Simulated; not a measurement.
# PrGaSe2: a trial structure relaxed, part 2 of 3

Where does this trial cell of PrGaSe2 go when cell and atoms are let free?

DFT PBE, scalar-relativistic, plane waves, PAW; 4f electrons in the core of a trivalent norm-conserving potential.

## 3. Rough relaxation on the coarse mesh

Edit input.yaml of step 2 so:

```diff
@@ -26 +26,6 @@
   eigenvalues: true
+relax:
+  adjacent_minimum: "off"
+  f_tol: 0.04
+  max_steps: 70
+  cell: { stress_tol: 0.4 }
```

On the command line:

```console
$ dft run input.yaml --threads 1 --pin off --max-ram 2560MiB --backend cpu --events-out ev --progress --plain --runs-dir out
```

The log of the run:

```text
Warning: RAYON_NUM_THREADS=1 ignored (pool sized by the plan → 1); use --threads N
Pr: read from a norm-conserving record beside PAW files; such a site has no one-centre terms, and under a hybrid no exact exchange with its core (scaled_semilocal), whatever hamiltonian.pseudopotentials.frozen_core_exchange says
Engine: dft, aarch64-unknown-linux-gnu
Pseudopotentials: kind: paw
Pseudopotential: Pr, nc, valence charge 11, recommended cutoff 653.07327 eV (normal), <dir>
Pseudopotential: Ga, paw, valence charge 13, recommended cutoff 420 eV (normal), Ga.paw
Pseudopotential: Se, paw, valence charge 16, recommended cutoff 420 eV (normal), Se.paw
Functional definition: PBE
  parameter kappa = 0.804
  parameter beta = 0.06672455060314922
  exchange = pbe_x(kappa = kappa, mu = beta*pi^2/3)
  correlation = pbe_c(beta = beta)
Crystal: 4 atoms, lattice volume = 107.281 Å³
Basis set: ecut = 660 eV, 4213 PW (Γ), exchange–correlation on 60×60×150 points (8 copies of the dense FFT grid, shifted against one another)
Bands: 34, of which v1, the nominal top of the filled ones, is band 28 counted from 1 (27 counted from 0)
Symmetry: 16 space group operations
Space group: P4/mmm (ITA 123), of the structure as read, at distance tolerance 4.8e-5 Å
k-points: 20 of 72
Non-local potential: Pr, projectors of the file, l = 0: 2, l = 1: 2, l = 2: 2, l = 3: 1
Non-local potential: Ga, projectors of the file, l = 0: 2, l = 1: 2, l = 2: 3, l = 3: 1
Non-local potential: Se, projectors of the file, l = 0: 2, l = 1: 2, l = 2: 3, l = 3: 1
PAW form: soft (Blöchl's): semilocal exchange-correlation on the pseudo side does not see the compensation charge
PAW one-centre angular grid: Ga, 590 points (default); XC on 64 Gauss nodes
PAW one-centre angular grid: Se, 590 points (default); XC on 64 Gauss nodes
Initial density: superposition of atomic densities (chi_scale 0.1, normalization cell, long waves kept (reshape's long-wave potential 0.37 eV rms))
Initial wavefunctions: pseudopotential atomic-orbital guess
Functional: x = pbe(κ = 0.804, μ = 0.2195149727645171), c = pbe(β = 0.06672455060314922)
SCF iter   1: F=—  HF=-15735.735725 eV  |F-HF|=—  |Δ(HF+E_count)|=         —  Δρ=1.13e-1  dr2=1.05e2  ethr=3.10e-3  ⟨swp⟩=5.7  Hψ=2542  notcnv=0
preconditioner: auto → Kerker (q_TF=auto, 2.448 Å⁻¹)  [metal: Δε(μ)=0.113 eV  Ē_g=9.491 eV  σ=0.100 eV  W_gap=0.46  n_scr=26 (ndim 8)  ℏωp=19.0 eV  f_vac=0.000  D(μ)=2.04/eV (n_scr^D=8)]
SCF iter   2: F=—  HF=-15727.467708 eV  |F-HF|=—  |Δ(HF+E_count)|=    8.27e0  Δρ=3.14e-2  dr2=1.12e1  ethr=3.10e-3  ⟨swp⟩=3.6  Hψ=1613  notcnv=0  defer=23
SCF iter   3: F=—  HF=-15726.510130 eV  |F-HF|=—  |Δ(HF+E_count)|=   9.58e-1  Δρ=1.85e-2  dr2=1.53e0  ethr=3.10e-3  ⟨swp⟩=3.9  Hψ=1454  notcnv=0  defer=19
SCF iter   4: F=—  HF=-15726.290064 eV  |F-HF|=—  |Δ(HF+E_count)|=   2.20e-1  Δρ=7.78e-3  dr2=4.30e-1  ethr=2.74e-3  ⟨swp⟩=2.0  Hψ=831  notcnv=0  defer=20
SCF iter   5: F=—  HF=-15726.220167 eV  |F-HF|=—  |Δ(HF+E_count)|=   6.99e-2  Δρ=3.16e-3  dr2=2.38e-2  ethr=7.68e-4  ⟨swp⟩=2.2  Hψ=977  notcnv=0  defer=22
SCF iter   6: F=—  HF=-15726.216643 eV  |F-HF|=—  |Δ(HF+E_count)|=   3.52e-3  Δρ=6.56e-4  dr2=1.40e-3  ethr=4.25e-5  ⟨swp⟩=3.0  Hψ=1366  notcnv=0  defer=21
SCF iter   7: F=—  HF=-15726.216421 eV  |F-HF|=—  |Δ(HF+E_count)|=   2.22e-4  Δρ=3.05e-4  dr2=1.28e-4  ethr=2.51e-6  ⟨swp⟩=2.0  Hψ=1218  notcnv=0  defer=21
SCF iter   8: F=—  HF=-15726.216431 eV  |F-HF|=—  |Δ(HF+E_count)|=   9.97e-6  Δρ=1.92e-4  dr2=3.59e-5  ethr=2.29e-7  ⟨swp⟩=2.0  Hψ=910  notcnv=0  defer=21
SCF iter   9: F=—  HF=-15726.216348 eV  |F-HF|=—  |Δ(HF+E_count)|=   8.29e-5  Δρ=5.27e-5  dr2=5.19e-6  ethr=6.41e-8  ⟨swp⟩=2.0  Hψ=931  notcnv=0  defer=21
SCF iter  10: F=—  HF=-15726.216348 eV  |F-HF|=—  |Δ(HF+E_count)|=   3.73e-7  Δρ=1.36e-5  dr2=5.70e-7  ethr=9.26e-9  ⟨swp⟩=2.0  Hψ=965  notcnv=0  defer=21
SCF iter  11: F=-15726.216348 eV  HF=-15726.216348 eV  |F-HF|=2.32e-8  |Δ(HF+E_count)|=   6.56e-8  Δρ=5.99e-6  dr2=8.74e-8  ethr=1.79e-10  ⟨swp⟩=10.2  Hψ=3426  notcnv=0
SCF 1 converged in 11 iterations: F = -15726.216348 eV  dr2 = 8.74e-8
relax step   1: F+E_penalty+E_count = -15726.21634833 eV  Δ(F+E_penalty+E_count) = +0.000e0 eV  max|allowed force component| = 1.630e0 eV/Å  Δτ_max = 0.0000 Å  P = -4.493 GPa  Ω = 107.281 Å³  (11 SCF iters, dr2 threshold 1.00e-7 eV, accepted)
Crystal: 4 atoms, lattice volume = 102.783 Å³
Basis set: ecut = 660 eV, 3987 PW (Γ), exchange–correlation on 60×60×150 points (8 copies of the dense FFT grid, shifted against one another)
Initial density: handed on by an earlier stage of this run
Initial wavefunctions: those handed on with the density
iter 1 solved again at ethr=4.25e-4 eV; its pass at ethr=3.10e-3 eV (dr2=2.38e-1 eV) is discarded
SCF iter   1: F=—  HF=-15727.171087 eV  |F-HF|=—  |Δ(HF+E_count)|=         —  Δρ=1.29e-2  dr2=2.39e-1  ethr=4.25e-4  ⟨swp⟩=1.1  Hψ=4109  notcnv=0
preconditioner: auto → Kerker (q_TF=auto, 2.466 Å⁻¹)  [metal: Δε(μ)=0.042 eV  Ē_g=12.884 eV  σ=0.100 eV  W_gap=0.23  n_scr=26 (ndim 8)  ℏωp=21.4 eV  f_vac=0.000  D(μ)=2.61/eV (n_scr^D=16)]
SCF iter   2: F=—  HF=-15727.137455 eV  |F-HF|=—  |Δ(HF+E_count)|=   3.36e-2  Δρ=6.68e-3  dr2=4.77e-2  ethr=4.25e-4  ⟨swp⟩=2.0  Hψ=817  notcnv=0
SCF iter   3: F=—  HF=-15727.132395 eV  |F-HF|=—  |Δ(HF+E_count)|=   5.06e-3  Δρ=1.50e-3  dr2=2.44e-3  ethr=8.51e-5  ⟨swp⟩=2.0  Hψ=1360  notcnv=0
SCF iter   4: F=—  HF=-15727.132860 eV  |F-HF|=—  |Δ(HF+E_count)|=   4.65e-4  Δρ=9.05e-4  dr2=9.51e-4  ethr=4.35e-6  ⟨swp⟩=2.1  Hψ=1253  notcnv=0
SCF iter   5: F=—  HF=-15727.133088 eV  |F-HF|=—  |Δ(HF+E_count)|=   2.27e-4  Δρ=4.36e-4  dr2=1.49e-4  ethr=1.70e-6  ⟨swp⟩=3.0  Hψ=1205  notcnv=0
SCF iter   6: F=—  HF=-15727.132930 eV  |F-HF|=—  |Δ(HF+E_count)|=   1.57e-4  Δρ=1.32e-4  dr2=2.60e-5  ethr=2.65e-7  ⟨swp⟩=3.0  Hψ=1127  notcnv=0
SCF iter   7: F=—  HF=-15727.132932 eV  |F-HF|=—  |Δ(HF+E_count)|=   2.31e-6  Δρ=5.73e-5  dr2=3.95e-6  ethr=4.65e-8  ⟨swp⟩=2.0  Hψ=1242  notcnv=0
SCF iter   8: F=-15727.132934 eV  HF=-15727.132934 eV  |F-HF|=5.50e-8  |Δ(HF+E_count)|=   1.59e-6  Δρ=1.50e-5  dr2=3.31e-7  ethr=7.14e-10  ⟨swp⟩=6.7  Hψ=4331  notcnv=0
the search or the solves at the SCF's close seem to have found levels that the self-consistency loop had missed (the run counts 1). By its estimate they hold under 1e-12 electrons; where the run keeps them, the occupations were computed again with them
SCF 2 converged in 8 iterations: F = -15727.132934 eV  dr2 = 3.31e-7
relax step   2: F+E_penalty+E_count = -15727.13293400 eV  Δ(F+E_penalty+E_count) = -9.166e-1 eV  max|allowed force component| = 1.259e0 eV/Å  Δτ_max = 0.1710 Å  P = -1.702 GPa  Ω = 102.783 Å³  energy of the carried Pulay correction = +5.881e-5 eV  (8 SCF iters, dr2 threshold 4.00e-7 eV, accepted)
Crystal: 4 atoms, lattice volume = 101.399 Å³
Basis set: ecut = 660 eV, 3905 PW (Γ), exchange–correlation on 60×60×150 points (8 copies of the dense FFT grid, shifted against one another)
iter 1 solved again at ethr=3.64e-4 eV; its pass at ethr=3.10e-3 eV (dr2=2.04e-1 eV) is discarded
SCF iter   1: F=—  HF=-15727.762809 eV  |F-HF|=—  |Δ(HF+E_count)|=         —  Δρ=1.19e-2  dr2=2.05e-1  ethr=3.64e-4  ⟨swp⟩=1.5  Hψ=4481  notcnv=0
preconditioner: auto → Kerker (q_TF=auto, 2.471 Å⁻¹)  [metal: Δε(μ)=0.080 eV  Ē_g=13.092 eV  σ=0.100 eV  W_gap=0.40  n_scr=30 (ndim 8)  ℏωp=21.5 eV  f_vac=0.000  D(μ)=0.91/eV (n_scr^D=2)]
SCF iter   2: F=—  HF=-15727.725995 eV  |F-HF|=—  |Δ(HF+E_count)|=   3.68e-2  Δρ=6.68e-3  dr2=7.23e-2  ethr=3.64e-4  ⟨swp⟩=2.2  Hψ=905  notcnv=0
SCF iter   3: F=—  HF=-15727.718647 eV  |F-HF|=—  |Δ(HF+E_count)|=   7.35e-3  Δρ=1.98e-3  dr2=3.32e-3  ethr=1.29e-4  ⟨swp⟩=2.3  Hψ=1371  notcnv=0
SCF iter   4: F=—  HF=-15727.718285 eV  |F-HF|=—  |Δ(HF+E_count)|=   3.62e-4  Δρ=5.54e-4  dr2=4.31e-4  ethr=5.93e-6  ⟨swp⟩=3.0  Hψ=1633  notcnv=0
SCF iter   5: F=—  HF=-15727.718327 eV  |F-HF|=—  |Δ(HF+E_count)|=   4.21e-5  Δρ=4.59e-4  dr2=4.48e-4  ethr=7.70e-7  ⟨swp⟩=3.0  Hψ=1467  notcnv=0
SCF iter   6: F=—  HF=-15727.718224 eV  |F-HF|=—  |Δ(HF+E_count)|=   1.02e-4  Δρ=1.59e-4  dr2=7.33e-5  ethr=7.70e-7  ⟨swp⟩=2.8  Hψ=1175  notcnv=0
SCF iter   7: F=—  HF=-15727.718159 eV  |F-HF|=—  |Δ(HF+E_count)|=   6.58e-5  Δρ=7.99e-5  dr2=1.32e-5  ethr=1.31e-7  ⟨swp⟩=3.0  Hψ=1517  notcnv=0
SCF iter   8: F=—  HF=-15727.718155 eV  |F-HF|=—  |Δ(HF+E_count)|=   3.70e-6  Δρ=3.66e-5  dr2=4.10e-6  ethr=2.36e-8  ⟨swp⟩=2.6  Hψ=1403  notcnv=0
SCF iter   9: F=-15727.718154 eV  HF=-15727.718154 eV  |F-HF|=4.24e-8  |Δ(HF+E_count)|=   4.96e-7  Δρ=8.88e-6  dr2=1.68e-7  ethr=7.14e-10  ⟨swp⟩=7.8  Hψ=4750  notcnv=0
SCF 3 converged in 9 iterations: F = -15727.718154 eV  dr2 = 1.68e-7
relax step   3: F+E_penalty+E_count = -15727.71815436 eV  Δ(F+E_penalty+E_count) = -5.852e-1 eV  max|allowed force component| = 2.969e-1 eV/Å  Δτ_max = 0.1721 Å  P = +1.093 GPa  Ω = 101.399 Å³  energy of the carried Pulay correction = +7.742e-5 eV  (9 SCF iters, dr2 threshold 4.00e-7 eV, accepted)
Crystal: 4 atoms, lattice volume = 103.873 Å³
Basis set: ecut = 660 eV, 3983 PW (Γ), exchange–correlation on 60×60×150 points (8 copies of the dense FFT grid, shifted against one another)
iter 1 solved again at ethr=1.63e-4 eV; its pass at ethr=3.10e-3 eV (dr2=9.14e-2 eV) is discarded
SCF iter   1: F=—  HF=-15727.844108 eV  |F-HF|=—  |Δ(HF+E_count)|=         —  Δρ=5.06e-3  dr2=9.22e-2  ethr=1.63e-4  ⟨swp⟩=2.1  Hψ=4745  notcnv=0
preconditioner: auto → Resta (q_TF=auto, 2.461 Å⁻¹)  ε∞=3.6  [insulator: Δε(μ)=0.159 eV  Ē_g=13.055 eV  σ=0.100 eV  W_gap=0.60  n_scr=28 (ndim 8)  ℏωp=21.2 eV  f_vac=0.000  D(μ)=1.11/eV (n_scr^D=2)  ε∞_Penn≈3.6]
SCF iter   2: F=—  HF=-15727.826379 eV  |F-HF|=—  |Δ(HF+E_count)|=   1.77e-2  Δρ=2.03e-3  dr2=3.66e-3  ethr=1.63e-4  ⟨swp⟩=2.3  Hψ=975  notcnv=0
SCF iter   3: F=—  HF=-15727.826432 eV  |F-HF|=—  |Δ(HF+E_count)|=   5.34e-5  Δρ=7.93e-4  dr2=4.73e-4  ethr=6.54e-6  ⟨swp⟩=2.6  Hψ=1420  notcnv=0
SCF iter   4: F=—  HF=-15727.826584 eV  |F-HF|=—  |Δ(HF+E_count)|=   1.52e-4  Δρ=2.67e-4  dr2=6.15e-5  ethr=8.45e-7  ⟨swp⟩=2.5  Hψ=1240  notcnv=0
SCF iter   5: F=—  HF=-15727.826551 eV  |F-HF|=—  |Δ(HF+E_count)|=   3.24e-5  Δρ=8.82e-5  dr2=6.32e-6  ethr=1.10e-7  ⟨swp⟩=3.1  Hψ=1428  notcnv=0
SCF iter   6: F=—  HF=-15727.826548 eV  |F-HF|=—  |Δ(HF+E_count)|=   3.53e-6  Δρ=3.31e-5  dr2=1.10e-6  ethr=1.13e-8  ⟨swp⟩=3.5  Hψ=1412  notcnv=0
SCF iter   7: F=-15727.826549 eV  HF=-15727.826549 eV  |F-HF|=5.81e-8  |Δ(HF+E_count)|=   5.80e-7  Δρ=8.56e-6  dr2=8.61e-8  ethr=7.14e-10  ⟨swp⟩=10.3  Hψ=4188  notcnv=0
the search or the solves at the SCF's close seem to have found levels that the self-consistency loop had missed (the run counts 1). By its estimate they hold under 1e-12 electrons; where the run keeps them, the occupations were computed again with them
SCF 4 converged in 7 iterations: F = -15727.826549 eV  dr2 = 8.61e-8
relax step   4: F+E_penalty+E_count = -15727.82654858 eV  Δ(F+E_penalty+E_count) = -1.084e-1 eV  max|allowed force component| = 1.945e-1 eV/Å  Δτ_max = 0.0481 Å  P = -0.191 GPa  Ω = 103.873 Å³  energy of the carried Pulay correction = +4.434e-5 eV  (7 SCF iters, dr2 threshold 4.00e-7 eV, accepted)
Crystal: 4 atoms, lattice volume = 103.229 Å³
Basis set: ecut = 660 eV, 3919 PW (Γ), exchange–correlation on 60×60×150 points (8 copies of the dense FFT grid, shifted against one another)
iter 1 solved again at ethr=1.44e-5 eV; its pass at ethr=3.10e-3 eV (dr2=8.08e-3 eV) is discarded
SCF iter   1: F=—  HF=-15727.836426 eV  |F-HF|=—  |Δ(HF+E_count)|=         —  Δρ=2.08e-3  dr2=8.09e-3  ethr=1.44e-5  ⟨swp⟩=2.0  Hψ=3417  notcnv=0
preconditioner: auto → Kerker (q_TF=auto, 2.464 Å⁻¹)  [metal: Δε(μ)=0.110 eV  Ē_g=13.034 eV  σ=0.100 eV  W_gap=0.48  n_scr=28 (ndim 8)  ℏωp=21.3 eV  f_vac=0.000  D(μ)=1.01/eV (n_scr^D=2)]
SCF iter   2: F=—  HF=-15727.834956 eV  |F-HF|=—  |Δ(HF+E_count)|=   1.47e-3  Δρ=1.17e-3  dr2=3.41e-3  ethr=1.44e-5  ⟨swp⟩=1.2  Hψ=717  notcnv=0
SCF iter   3: F=—  HF=-15727.834504 eV  |F-HF|=—  |Δ(HF+E_count)|=   4.52e-4  Δρ=4.56e-4  dr2=1.76e-4  ethr=6.08e-6  ⟨swp⟩=2.5  Hψ=1275  notcnv=0
SCF iter   4: F=—  HF=-15727.834421 eV  |F-HF|=—  |Δ(HF+E_count)|=   8.24e-5  Δρ=2.01e-4  dr2=8.93e-5  ethr=3.14e-7  ⟨swp⟩=3.0  Hψ=1672  notcnv=0
SCF iter   5: F=—  HF=-15727.834392 eV  |F-HF|=—  |Δ(HF+E_count)|=   2.90e-5  Δρ=1.47e-4  dr2=6.83e-5  ethr=1.59e-7  ⟨swp⟩=3.0  Hψ=1147  notcnv=0
SCF iter   6: F=—  HF=-15727.834379 eV  |F-HF|=—  |Δ(HF+E_count)|=   1.30e-5  Δρ=5.20e-5  dr2=8.09e-6  ethr=1.22e-7  ⟨swp⟩=2.3  Hψ=1045  notcnv=0
SCF iter   7: F=—  HF=-15727.834379 eV  |F-HF|=—  |Δ(HF+E_count)|=   4.58e-7  Δρ=3.49e-5  dr2=1.83e-6  ethr=1.44e-8  ⟨swp⟩=3.0  Hψ=1412  notcnv=0
SCF iter   8: F=-15727.834378 eV  HF=-15727.834378 eV  |F-HF|=1.56e-7  |Δ(HF+E_count)|=   5.15e-7  Δρ=1.25e-5  dr2=2.30e-7  ethr=7.14e-10  ⟨swp⟩=7.7  Hψ=4636  notcnv=0
SCF 5 converged in 8 iterations: F = -15727.834378 eV  dr2 = 2.30e-7
relax step   5: F+E_penalty+E_count = -15727.83437805 eV  Δ(F+E_penalty+E_count) = -7.829e-3 eV  max|allowed force component| = 1.725e-2 eV/Å  Δτ_max = 0.0318 Å  P = -0.258 GPa  Ω = 103.229 Å³  energy of the carried Pulay correction = +5.287e-5 eV  (8 SCF iters, dr2 threshold 4.00e-7 eV, accepted)
Basis set: ecut = 660 eV, 3919 PW (Γ), exchange–correlation on 64×64×128 points (8 copies of the dense FFT grid, shifted against one another)
Initial wavefunctions: pseudopotential atomic-orbital guess (no wavefunctions were taken with the density)
iter 1 solved again at ethr=3.90e-8 eV; its pass at ethr=3.10e-3 eV (dr2=2.18e-5 eV) is discarded
SCF iter   1: F=—  HF=-15727.833817 eV  |F-HF|=—  |Δ(HF+E_count)|=         —  Δρ=2.02e-4  dr2=8.87e-7  ethr=3.90e-8  ⟨swp⟩=3.4  Hψ=4559  notcnv=0
preconditioner: auto → Kerker (q_TF=auto, 2.464 Å⁻¹)  [metal: Δε(μ)=0.110 eV  Ē_g=13.040 eV  σ=0.100 eV  W_gap=0.49  n_scr=28 (ndim 8)  ℏωp=21.3 eV  f_vac=0.000  D(μ)=1.03/eV (n_scr^D=2)]
SCF iter   2: F=—  HF=-15727.834267 eV  |F-HF|=—  |Δ(HF+E_count)|=   4.49e-4  Δρ=1.02e-4  dr2=2.45e-7  ethr=1.58e-9  ⟨swp⟩=2.1  Hψ=968  notcnv=0
SCF iter   3: F=—  HF=-15727.834401 eV  |F-HF|=—  |Δ(HF+E_count)|=   1.34e-4  Δρ=2.38e-6  dr2=5.98e-9  ethr=4.38e-10  ⟨swp⟩=2.0  Hψ=1003  notcnv=0
SCF iter   4: F=—  HF=-15727.834401 eV  |F-HF|=—  |Δ(HF+E_count)|=   2.59e-8  Δρ=1.31e-6  dr2=2.94e-9  ethr=4.57e-12  ⟨swp⟩=5.7  Hψ=3018  notcnv=0
SCF iter   5: F=-15727.834401 eV  HF=-15727.834401 eV  |F-HF|=2.69e-10  |Δ(HF+E_count)|=   2.71e-9  Δρ=7.57e-7  dr2=1.28e-9  ethr=4.57e-12  ⟨swp⟩=4.0  Hψ=2066  notcnv=0
SCF 6 converged in 5 iterations: F = -15727.834401 eV  dr2 = 1.28e-9
relax step   6: F+E_penalty+E_count = -15727.83440093 eV  Δ(F+E_penalty+E_count) = -2.289e-5 eV  max|allowed force component| = 1.772e-2 eV/Å  Δτ_max = 0.0000 Å  P = -0.255 GPa  Ω = 103.229 Å³  stress off target by 3.08e-1 GPa  SCF on the basis re-selected at this cell (its energy is not comparable with the rows above)  (5 SCF iters)
basis re-selected at this cell: Δ(F+E_penalty+E_count) = -2.289e-5 eV, ΔP = +0.003 GPa vs the last step (what re-selecting the basis moved, of the pressure what is left beyond the Pulay correction that the steps carried, after the strain that the cell walked since its last selection, with what the two solves' SCF thresholds leave and, on support functions, any second-order correction that the steps lacked; it is no measure of the basis error at this ecutwfc). The dense FFT grid was sized anew with the basis: this SCF ran on 32×32×64 points, the steps before it on 30×30×75, so part of this shift can come from that change (see relax.cell in the input reference). This SCF's stress stands 3.08e-1 GPa from its target on what of the cell is left free (relax.cell.stress_tol is 4.00e-1 GPa) and its largest allowed force component is 1.77e-2 eV/Å (relax.f_tol is 4.00e-2 eV/Å): within both
SCF converged after 5 iterations
Free energy (F): -15727.834401 eV
Harris-Foulkes:  -15727.834401 eV  (|F-HF|=2.69e-10)
Internal energy: -15727.829273 eV  (E = F + TS)
E sigma→0 (E₀):  -15727.831837 eV
Entropy (-TS):   -0.005128 eV (-1.282 meV/atom)
Fermi energy:    9.287366 eV
--- Per-component energies (eV) ---
  E_band       = -833.422773
  E_kinetic    = 582.846513
  E_local      = -7095.849752  (includes V_loc(G=0)·N_el)
  E_nonlocal   = -708.920232
  E_hartree    = 3390.100221
  E_xc         = -511.838475
  E_vxc        = -429.426680  (∫ρ·V_xc dr)
  E_paw        = -5804.885374  (= ΣΔE_a)
  E_vpaw       = 37.727089  (= ΣTr[D̂ρ^β])
  E_aug_tail   = -0.000127  (compensation charges beyond the density's cutoff)
  E_ewald      = -5579.282047
  E_smearing   = -0.005128  (= −TS)
  E_closure    = -0.000000  (closes the sum)
  Σ components = -15727.834401   (vs F -15727.834401, Δ=0.00e0)
--- Forces (eV/Å), atoms counted from 1 ---
  atom   1  Pr    -0.00000000     0.00000000     0.00000000
  atom   2  Ga     0.00000000     0.00000000     0.00000000
  atom   3  Se     0.00000000     0.00000000    -0.01772123
  atom   4  Se     0.00000000     0.00000000     0.01772123
  max |Σ_I F_I| component: 8.08e-28 eV/Å
--- Stress (GPa, compression-positive) ---
       -0.228740       0.000000       0.000000
        0.000000      -0.228740       0.000000
        0.000000       0.000000      -0.307681
  P = ⅓ Tr σ = -0.2551 GPa (-2.551 kbar)
--- Band table (eV; the first three rows and the last of 20) ---
  k-point 0: bands = ["-37.5450", "-37.5450", "-37.5442", "-37.5442", "-37.5438", "-37.5438", "-37.5433", "-37.5426", "-37.5426", "-37.5419", "-27.3235", "-9.3917", "-8.9830", "-8.9830", "-5.5158", "-5.5048", "-5.4815", "-5.4815", "-5.4754", "-3.5916", "-2.6400", "2.9464", "7.1253", "8.0573", "8.0573", "8.1587", "8.3616", "8.3616", "8.8044", "10.8521", "12.0637", "13.2681", "14.1816", "14.1816"]
  k-point 1: bands = ["-37.5450", "-37.5450", "-37.5442", "-37.5442", "-37.5439", "-37.5439", "-37.5432", "-37.5426", "-37.5426", "-37.5420", "-27.3235", "-9.3945", "-8.9830", "-8.9830", "-5.5158", "-5.5025", "-5.4814", "-5.4814", "-5.4754", "-3.4126", "-2.8859", "3.6320", "5.3698", "7.8364", "7.8364", "8.6466", "8.6466", "8.8107", "9.5429", "10.4882", "12.6203", "13.2689", "13.5313", "13.5313"]
  k-point 2: bands = ["-37.5451", "-37.5450", "-37.5443", "-37.5442", "-37.5439", "-37.5438", "-37.5433", "-37.5425", "-37.5424", "-37.5418", "-27.3125", "-9.3547", "-9.1689", "-8.9664", "-5.5110", "-5.5009", "-5.4874", "-5.4810", "-5.4781", "-3.3781", "-2.6275", "3.1770", "6.2576", "7.1420", "8.1320", "8.2267", "8.2638", "8.6199", "9.6194", "11.2148", "11.7052", "12.6061", "12.8065", "13.9213"]
  k-point 19: bands = ["-37.5455", "-37.5454", "-37.5444", "-37.5444", "-37.5440", "-37.5440", "-37.5428", "-37.5416", "-37.5414", "-37.5414", "-27.2373", "-9.4819", "-9.4819", "-9.1557", "-5.5092", "-5.4935", "-5.4935", "-5.4841", "-5.4646", "-2.6878", "-2.1962", "5.2129", "5.2129", "5.5235", "6.2588", "6.5708", "6.5708", "8.2745", "9.4845", "10.4051", "10.4051", "14.6459", "15.0903", "15.1969"]
--- Relaxed structure (5 steps of the walk, 5 accepted, 1 SCFs on fresh bases) ---
  F+E_penalty+E_count = -15727.83440093 eV   max|allowed force component| = 1.772e-2 eV/Å   (the final SCF, on the basis selected at the relaxed cell)
  cell:  # Å, volume = 103.2292 Å³
    - [3.7253877617396824, 2.8575730510755306e-34, 0.0]
    - [2.8575730510755306e-34, 3.7253877617396824, 0.0]
    - [0.0, 0.0, 7.4380601112059965]
  atoms:
    - { symbol: Pr, position: [1.8354009567724203e-35, -2.219554645399206e-35, 0.5] }
    - { symbol: Ga, position: [-4.31105806125615e-35, 1.195144809061111e-35, 2.0092909062759453e-19] }
    - { symbol: Se, position: [0.5, 0.5, 0.27016802276789637] }
    - { symbol: Se, position: [0.5, 0.5, 0.7298319772321036] }
```

It took 50 s on 1 thread of Arm Neoverse V2, shared host; peak memory 0.46 GiB.

The steps of the relaxation:

```csv
step,energy from step 1 (eV/cell),largest force component (eV/Å),pressure (GPa),volume (Å³)
1,0.0000,1.6301,-4.49,107.28
2,-0.9166,1.2588,-1.70,102.78
3,-1.5018,0.2969,1.09,101.40
4,-1.6102,0.1945,-0.19,103.87
5,-1.6180,0.0173,-0.26,103.23
6,-1.6181,0.0177,-0.26,103.23
```

Step 1 is the start. Step 6 repeats the geometry before it on a plane-wave basis chosen anew for that cell, so its energy need not be comparable with the rows above.

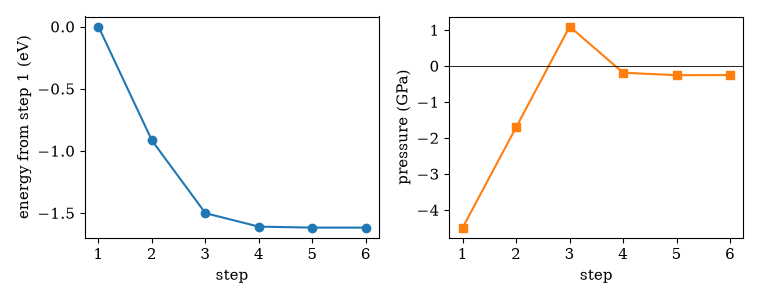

Energy and pressure along the relaxation.

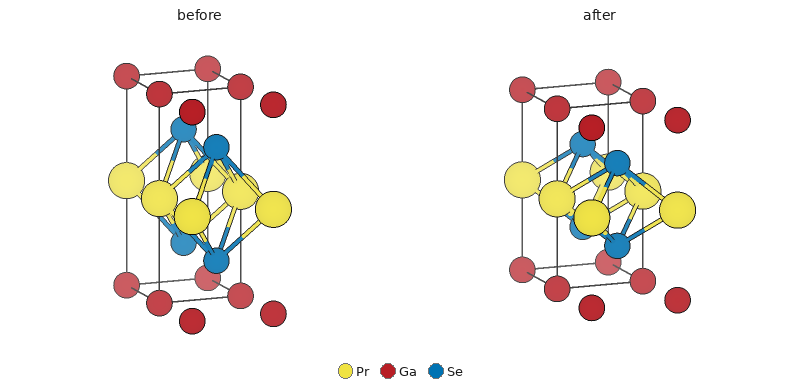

Before and after, at one scale.

|  | before | after | change |
| --- | --- | --- | --- |
| a (Å) | 3.525 | 3.725 | +5.7 % |
| b (Å) | 3.525 | 3.725 | +5.7 % |
| c (Å) | 8.634 | 7.438 | -13.8 % |
| volume (Å³/atom) | 26.82 | 25.81 | -3.8 % |
| shortest distance (Å) | 3.179 | 3.140 | -1.2 % |
| space group (0.01 Å) | P4/mmm | P4/mmm | same |

Forces and stress were held to the start's 16 operations: a distortion of lower symmetry was not tested.

(Part 2 of 3 ends here.)
